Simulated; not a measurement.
# CaGe2Au2: other elements on the same sites, part 3 of 3

What happens to the structure of CaGe2Au2 under Ca → Mg, Ge → Sn? Each swap replaces an element on all its sites; cell and atoms are relaxed again.

DFT r2SCAN, scalar-relativistic, plane waves, PAW.

## Step 5: Relaxing cell and atoms (MgSn2Au2)

File input.yaml:

```yaml
crystal:
  lattice:
    - [-2.2687945089, 2.2687945089, 5.875603995]
    - [2.2687945089, -2.2687945089, 5.875603995]
    - [2.2687945089, 2.2687945089, -5.875603995]
  atoms:
    - { symbol: Mg, position: [0.0, 0.0, 0.0] }
    - { symbol: Sn, position: [0.3809749937, 0.3809749937, 0.0] }
    - { symbol: Sn, position: [0.6190250063, 0.6190250063, 0.0] }
    - { symbol: Au, position: [0.75, 0.25, 0.5] }
    - { symbol: Au, position: [0.25, 0.75, 0.5] }
basis:
  ecutwfc: 500
kpoints:
  mp_grid: { grid: [12, 12, 12] }
hamiltonian:
  xc: r2scan
scf:
  occupations: { method: gaussian, width: 0.1 }
output:
  forces: true
  stress: true
  eigenvalues: true
relax:
  adjacent_minimum: "off"
  f_tol: 0.01
  max_steps: 60
  cell: { stress_tol: 0.1 }
```

Launch:

```bash
$ dft run input.yaml --threads 1 --pin off --max-ram 2560MiB --backend cpu --events-out ev --progress --plain --runs-dir out
```

Standard output:

```text
Warning: RAYON_NUM_THREADS=1 ignored (pool sized by the plan → 1); use --threads N
basis.fft_grid_basis auto: the FFT boxes are laid along the combinations [[1, 0, 1], [0, 1, 1], [0, 0, 1]] of the cell's own vectors, 4.538, 4.538 and 6.695 Å long. The dense box has 36×36×50 points. Along the cell's own vectors, as sized, it would have 50×50×50, 1.93 times as many. Of the 16 symmetry operations that the crystal satisfies within crystal.symmetry.tolerance (time reversal apart; of a slab, those that keep its plane) the dense box along the cell's own vectors carries 16, and the one as laid loses 12 of those. basis.fft_grid_basis: typed keeps the cell's own vectors: state it where this run's energies or levels are differenced outside the engine with another run's, or held beside a run that keeps those vectors.
Engine: dft, aarch64-unknown-linux-gnu
Pseudopotentials: kind: paw
Pseudopotential: Mg, paw, valence charge 10, recommended cutoff 500 eV (meta_gga), Mg.paw
Pseudopotential: Sn, paw, valence charge 14, recommended cutoff 500 eV (meta_gga), Sn.paw
Pseudopotential: Au, paw, valence charge 19, recommended cutoff 500 eV (meta_gga), Au.paw
Functional definition: r2SCAN
  parameter k0 = 0.174
  parameter k1 = 0.065
  parameter a1 = 4.9479
  exchange = r2scan_x(k0 = k0, k1 = k1, a1 = a1)
  correlation = r2scan_c
Crystal: 5 atoms, lattice volume = 120.977 Å³
Basis set: ecut = 500 eV, 3081 PW (Γ), FFT grids on a1+a3, a2+a3, a3, exchange–correlation on 144×144×200 points (64 copies of the dense FFT grid, shifted against one another)
Bands: 46, of which v1, the nominal top of the filled ones, is band 38 counted from 1 (37 counted from 0)
Symmetry: 16 space group operations
Space group: I4/mmm (ITA 139), of the structure as read, at distance tolerance 4.9e-5 Å
k-points: 163 of 1728
Non-local potential: Mg, projectors of the file, l = 0: 3, l = 1: 2, l = 2: 1
Non-local potential: Sn, projectors of the file, l = 0: 2, l = 1: 2, l = 2: 2, l = 3: 2
Non-local potential: Au, projectors of the file, l = 0: 3, l = 1: 2, l = 2: 2, l = 3: 1
PAW form: soft (Blöchl's): semilocal exchange-correlation on the pseudo side does not see the compensation charge
PAW frozen core: Mg, regenerated for the run's functional (the file was generated under x = pbe(κ = 0.804, μ = 0.2195149727645171), c = pbe(β = 0.06672455060314922))
PAW frozen core: Sn, regenerated for the run's functional (the file was generated under x = pbe(κ = 0.804, μ = 0.2195149727645171), c = pbe(β = 0.06672455060314922))
PAW frozen core: Au, regenerated for the run's functional (the file was generated under x = pbe(κ = 0.804, μ = 0.2195149727645171), c = pbe(β = 0.06672455060314922))
PAW one-centre angular grid: Mg, 302 points (default); XC on 224 Gauss nodes
PAW one-centre angular grid: Sn, 590 points (default); XC on 249 of its mesh's 2787 points in the sphere
PAW one-centre angular grid: Au, 590 points (default); XC on 160 Gauss nodes
Initial density: superposition of atomic densities (neutral atoms: chi_scale 0, normalization atom), corrected by the library's trained network
Initial wavefunctions: pseudopotential atomic-orbital guess
Functional: x = r2scan, c = r2scan; τ floored in thin density (d = 2e-4 eV/Å³)
SCF iter   1: F=—  HF=-40330.425067 eV  |F-HF|=—  |Δ(HF+E_count)|=         —  Δρ=9.57e-3  dr2=1.87e-1  dr2_τ=2.34e-2  ethr=1.77e-3  ⟨swp⟩=7.5  Hψ=30916  notcnv=0  defer=47
preconditioner: auto → Kerker (q_TF=auto, 2.525 Å⁻¹)  [metal: Δε(μ)=0.012 eV  Ē_g=15.390 eV  σ=0.100 eV  W_gap=0.07  n_scr=32 (ndim 8)  ℏωp=24.3 eV  f_vac=0.000  D(μ)=1.94/eV (n_scr^D=10)]
SCF iter   2: F=—  HF=-40330.418086 eV  |F-HF|=—  |Δ(HF+E_count)|=   6.98e-3  Δρ=4.20e-3  dr2=5.13e-2  dr2_τ=2.80e-3  ethr=2.45e-4  ⟨swp⟩=2.0  Hψ=11161  notcnv=0  defer=388
SCF iter   3: F=—  HF=-40330.414454 eV  |F-HF|=—  |Δ(HF+E_count)|=   3.63e-3  Δρ=1.82e-3  dr2=1.39e-2  dr2_τ=1.47e-4  ethr=6.75e-5  ⟨swp⟩=1.7  Hψ=7437  notcnv=0  defer=388
SCF iter   4: F=—  HF=-40330.412836 eV  |F-HF|=—  |Δ(HF+E_count)|=   1.62e-3  Δρ=5.84e-4  dr2=1.12e-3  dr2_τ=1.13e-5  ethr=1.83e-5  ⟨swp⟩=2.0  Hψ=7903  notcnv=0  defer=388
SCF iter   5: F=—  HF=-40330.412727 eV  |F-HF|=—  |Δ(HF+E_count)|=   1.09e-4  Δρ=2.21e-4  dr2=5.43e-5  dr2_τ=6.02e-6  ethr=1.47e-6  ⟨swp⟩=2.0  Hψ=9661  notcnv=0  defer=388
SCF iter   6: F=—  HF=-40330.412731 eV  |F-HF|=—  |Δ(HF+E_count)|=   3.79e-6  Δρ=4.91e-5  dr2=2.73e-6  dr2_τ=8.68e-8  ethr=7.14e-8  ⟨swp⟩=2.0  Hψ=11942  notcnv=0  defer=388
SCF iter   7: F=—  HF=-40330.412734 eV  |F-HF|=—  |Δ(HF+E_count)|=   3.22e-6  Δρ=2.38e-5  dr2=9.14e-7  dr2_τ=5.31e-8  ethr=3.60e-9  ⟨swp⟩=2.0  Hψ=13341  notcnv=0  defer=388
SCF iter   8: F=—  HF=-40330.412735 eV  |F-HF|=—  |Δ(HF+E_count)|=   4.58e-7  Δρ=5.52e-6  dr2=1.12e-7  dr2_τ=4.95e-9  ethr=1.20e-9  ⟨swp⟩=2.0  Hψ=9734  notcnv=0  defer=388
SCF iter   9: F=-40330.412735 eV  HF=-40330.412735 eV  |F-HF|=3.25e-9  |Δ(HF+E_count)|=   2.18e-8  Δρ=2.04e-6  dr2=1.56e-8  dr2_τ=2.06e-10  ethr=1.32e-10  ⟨swp⟩=10.5  Hψ=32404  notcnv=0
SCF 1 converged in 9 iterations: F = -40330.412735 eV  dr2 = 1.56e-8
relax step   1: F+E_penalty+E_count = -40330.41273465 eV  Δ(F+E_penalty+E_count) = +0.000e0 eV  max|allowed force component| = 4.933e-3 eV/Å  Δτ_max = 0.0000 Å  P = -0.300 GPa  Ω = 120.977 Å³  (9 SCF iters, dr2 threshold 1.00e-7 eV, accepted)
[... from here on, the SCF cycles and remarks between the steps are left out ...]
relax step   2: F+E_penalty+E_count = -40330.41679479 eV  Δ(F+E_penalty+E_count) = -4.060e-3 eV  max|allowed force component| = 6.932e-2 eV/Å  Δτ_max = 0.0059 Å  P = +0.212 GPa  Ω = 119.928 Å³  energy of the carried Pulay correction = +1.782e-4 eV  (7 SCF iters, dr2 threshold 5.00e-7 eV, accepted)
relax step   3: F+E_penalty+E_count = -40330.42347090 eV  Δ(F+E_penalty+E_count) = -6.676e-3 eV  max|allowed force component| = 2.298e-2 eV/Å  Δτ_max = 0.0211 Å  P = +0.442 GPa  Ω = 118.921 Å³  energy of the carried Pulay correction = +3.400e-4 eV  (7 SCF iters, dr2 threshold 5.00e-7 eV, accepted)
relax step   4: F+E_penalty+E_count = -40330.42661569 eV  Δ(F+E_penalty+E_count) = -3.145e-3 eV  max|allowed force component| = 6.678e-2 eV/Å  Δτ_max = 0.0350 Å  P = +0.505 GPa  Ω = 117.786 Å³  energy of the carried Pulay correction = +4.913e-4 eV  (8 SCF iters, dr2 threshold 5.00e-7 eV, accepted)
relax step   5: F+E_penalty+E_count = -40330.43050694 eV  Δ(F+E_penalty+E_count) = -3.891e-3 eV  max|allowed force component| = 1.787e-2 eV/Å  Δτ_max = 0.0137 Å  P = +0.002 GPa  Ω = 118.990 Å³  energy of the carried Pulay correction = +2.969e-4 eV  (8 SCF iters, dr2 threshold 5.00e-7 eV, accepted)
relax step   6: F+E_penalty+E_count = -40330.43051991 eV  Δ(F+E_penalty+E_count) = -1.297e-5 eV  max|allowed force component| = 1.956e-2 eV/Å  Δτ_max = 0.0031 Å  P = -0.012 GPa  Ω = 118.918 Å³  energy of the carried Pulay correction = +3.090e-4 eV  (7 SCF iters, dr2 threshold 2.00e-8 eV, accepted)
relax step   7: F+E_penalty+E_count = -40330.43054149 eV  Δ(F+E_penalty+E_count) = -2.158e-5 eV  max|allowed force component| = 6.990e-6 eV/Å  Δτ_max = 0.0013 Å  P = -0.000 GPa  Ω = 118.941 Å³  energy of the carried Pulay correction = +3.050e-4 eV  (5 SCF iters, dr2 threshold 2.39e-8 eV, accepted)
relax step   8: F+E_penalty+E_count = -40330.43059639 eV  Δ(F+E_penalty+E_count) = -5.490e-5 eV  max|allowed force component| = 3.164e-5 eV/Å  Δτ_max = 0.0000 Å  P = +0.001 GPa  Ω = 118.941 Å³  stress off target by 1.26e-2 GPa  SCF on the basis re-selected at this cell (its energy is not comparable with the rows above)  (7 SCF iters)
basis re-selected at this cell: Δ(F+E_penalty+E_count) = -5.490e-5 eV, ΔP = +0.001 GPa vs the last step (what re-selecting the basis moved, of the pressure what is left beyond the Pulay correction that the steps carried, after the strain that the cell walked since its last selection, with what the two solves' SCF thresholds leave and, on support functions, any second-order correction that the steps lacked; it is no measure of the basis error at this ecutwfc). The dense FFT grid was sized anew with the basis: this SCF ran on 36×36×54 points, the steps before it on 36×36×50, so part of this shift can come from that change (see relax.cell in the input reference). This SCF's stress stands 1.26e-2 GPa from its target on what of the cell is left free (relax.cell.stress_tol is 1.00e-1 GPa) and its largest allowed force component is 3.16e-5 eV/Å (relax.f_tol is 1.00e-2 eV/Å): within both
SCF converged after 7 iterations
Free energy (F): -40330.430596 eV
Harris-Foulkes:  -40330.430596 eV  (|F-HF|=2.26e-10)
Internal energy: -40330.420001 eV  (E = F + TS)
E sigma→0 (E₀):  -40330.425299 eV
Entropy (-TS):   -0.010595 eV (-2.119 meV/atom)
Fermi energy:    11.822077 eV
--- Per-component energies (eV) ---
  E_band       = -1274.718405
  E_kinetic    = 1658.818818
  E_local      = -8965.063416  (includes V_loc(G=0)·N_el)
  E_nonlocal   = 180.461680
  E_hartree    = 4092.045668
  E_xc         = -1210.977520
  E_vxc        = -861.792464  (∫ρ·V_xc dr)
  E_paw        = -28081.840478  (= ΣΔE_a)
  E_vpaw       = -1530.160902  (= ΣTr[D̂ρ^β])
  E_aug_tail   = 0.001428  (compensation charges beyond the density's cutoff)
  E_vtau       = 58.925299  (kinetic-family band-sum trace: ∫τ·v_τ [+ j·A + Jᵃ·Aᵃ] dr)
  E_ewald      = -8004.957965
  E_core_change = 1.091784  (= ΣΔE_core)
  E_smearing   = -0.010595  (= −TS)
  E_closure    = -0.000000  (closes the sum)
  Σ components = -40330.430596   (vs F -40330.430596, Δ=0.00e0)
--- Forces (eV/Å), atoms counted from 1 ---
  atom   1  Mg    -0.00000000     0.00000000     0.00000000
  atom   2  Sn     0.00000000     0.00000000     0.00003164
  atom   3  Sn     0.00000000     0.00000000    -0.00003164
  atom   4  Au     0.00000000     0.00000000     0.00000000
  atom   5  Au     0.00000000     0.00000000     0.00000000
  max |Σ_I F_I| component: 8.67e-19 eV/Å
--- Stress (GPa, compression-positive) ---
       -0.005427       0.000000       0.000000
        0.000000      -0.005427       0.000000
        0.000000       0.000000       0.012612
  P = ⅓ Tr σ = 0.0006 GPa (0.006 kbar)
--- Band table (eV; the first three rows and the last of 163) ---
  k-point 0: bands = ["-96.2927", "-96.2899", "-68.5665", "-47.1709", "-47.1640", "-47.1640", "-47.1621", "-47.1165", "-47.1165", "-33.6716", "-33.6545", "-33.6545", "-10.6702", "-10.5558", "-10.5558", "-10.4698", "-10.4628", "-10.4472", "-10.4262", "-10.4255", "-10.4255", "-10.3264", "0.9515", "3.6901", "5.0231", "5.8090", "6.0390", "6.0390", "6.8649", "7.3795", "7.3795", "7.4532", "7.9277", "8.0199", "8.8424", "11.5308", "11.5308", "12.3238", "12.5276", "12.5276", "13.5764", "14.7034", "15.7382", "17.9038", "18.5459", "18.7299"]
[... 3 lines left out ...]
--- Relaxed structure (7 steps of the walk, 7 accepted, 1 SCFs on fresh bases) ---
  F+E_penalty+E_count = -40330.43059639 eV   max|allowed force component| = 3.164e-5 eV/Å   (the final SCF, on the basis selected at the relaxed cell)
  cell:  # Å, volume = 118.9410 Å³
    - [-2.196165658463443, 2.196165658463443, 6.16511894335382]
    - [2.196165658463443, -2.196165658463443, 6.16511894335382]
    - [2.196165658463443, 2.196165658463443, -6.16511894335382]
  atoms:
    - { symbol: Mg, position: [1.0333460476719596e-19, 1.0333460476719601e-19, -1.306476432046111e-35] }
    - { symbol: Sn, position: [0.3852264168306943, 0.3852264168306943, 6.53994747116685e-35] }
    - { symbol: Sn, position: [0.6147735831693057, 0.6147735831693057, 1.2171764875481978e-34] }
    - { symbol: Au, position: [0.75, 0.25, 0.5] }
    - { symbol: Au, position: [0.25, 0.75, 0.5] }
```

Wall time 16 min (1 thread of Arm Neoverse V1, shared host); peak memory 1.2 GiB.

Step by step:

| step | E - E(step 1) (eV/cell) | largest force component (eV/Å) | pressure (GPa) | volume (Å³) |
| --- | --- | --- | --- | --- |
| 1 | 0.0000 | 0.0049 | -0.30 | 120.98 |
| 2 | -0.0041 | 0.0693 | 0.21 | 119.93 |
| 3 | -0.0107 | 0.0230 | 0.44 | 118.92 |
| 4 | -0.0139 | 0.0668 | 0.51 | 117.79 |
| 5 | -0.0178 | 0.0179 | 0.00 | 118.99 |
| 6 | -0.0178 | 0.0196 | -0.01 | 118.92 |
| 7 | -0.0178 | 0.0000 | 0.00 | 118.94 |
| 8 | -0.0179 | 0.0000 | 0.00 | 118.94 |

Step 1 is the start. Step 8 repeats the geometry before it on a plane-wave basis chosen anew for that cell, so its energy need not be comparable with the rows above.

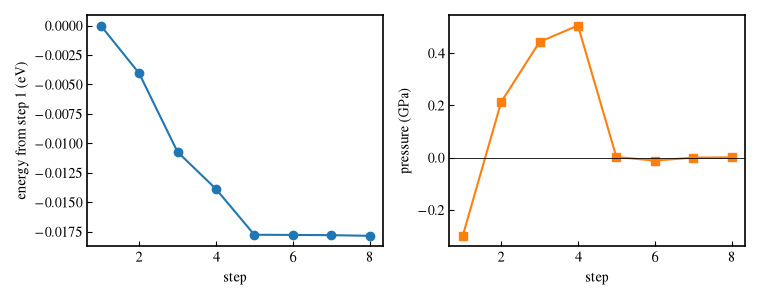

Energy and pressure along the relaxation.

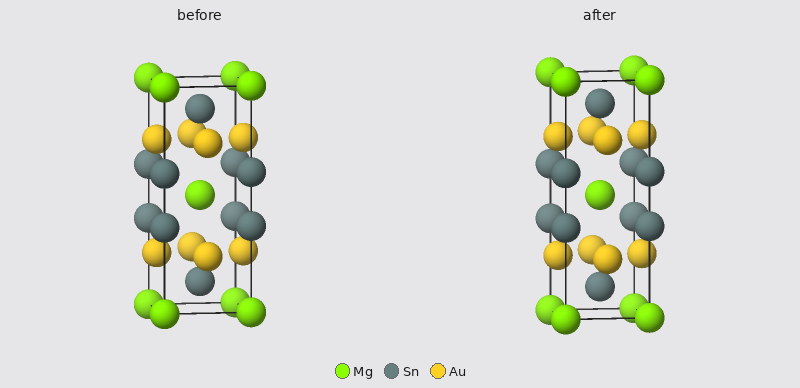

Before and after, at one scale.

Lengths and angles in the start's conventional setting:

|  | before | after | change |
| --- | --- | --- | --- |
| a (Å) | 4.538 | 4.392 | -3.2 % |
| b (Å) | 4.538 | 4.392 | -3.2 % |
| c (Å) | 11.751 | 12.330 | +4.9 % |
| volume (Å³/atom) | 24.20 | 23.79 | -1.7 % |
| shortest distance (Å) | 2.742 | 2.757 | +0.6 % |
| space group (0.01 Å) | I4/mmm | I4/mmm | same |

Forces and stress were held to the start's 16 operations: a distortion of lower symmetry was not tested.

## Step 6: Side by side

Lengths are those of the vectors of the cell that was run:

| swap | formula | volume (Å³/atom) | a (Å) | b (Å) | c (Å) | gap (eV) | space group | ΔH_f (eV/atom) |
| --- | --- | --- | --- | --- | --- | --- | --- | --- |
| none | CaGe2Au2 | 20.45 | 6.051 | 6.051 | 6.051 | metal | I4/mmm (139) | -0.455 |
| Ca → Cu | CuGe2Au2 | 19.37 | 5.613 | 5.613 | 5.613 | metal | I4/mmm (139) | 0.428 |
| Ca → Mg, Ge → Sn | MgSn2Au2 | 23.79 | 6.903 | 6.903 | 6.903 | metal | I4/mmm (139) | 0.056 |

Lengths are those of the computed cell. ΔH_f is taken against the elements in their standard states, computed with the same functional; temperature and zero-point motion are left out. Rows of earlier swaps come from the sessions before.

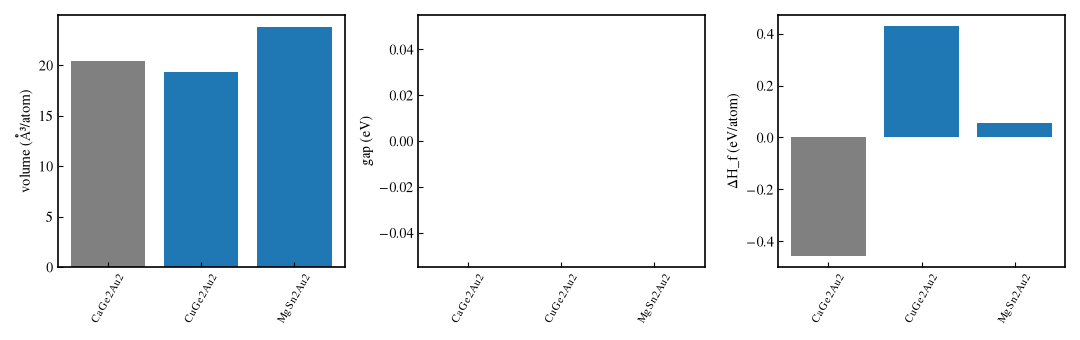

Volume, gap and formation energy of each crystal; the start is grey.

## Step 7: Results

This closing draws on all 3 parts.

| quantity | value |
| --- | --- |
| Ca → Mg, Ge → Sn (MgSn2Au2) | 23.79 Å³/atom, gap none (metal), ΔH_f +0.06 eV/atom |

What this shows: Per atom and against the relaxed parent, MgSn2Au2 is the largest of the new crystals (+16.3 %) and CuGe2Au2 the smallest (-5.3 %). All of them are metals at this level. CaGe2Au2 has the lowest formation energy in this structure (-0.46 eV/atom). CuGe2Au2 and MgSn2Au2 lie above the elements, so they would not form from them in this structure. A negative value alone does not show stability: other structures and competing compounds were not computed. The runs treat Au without spin-orbit coupling.
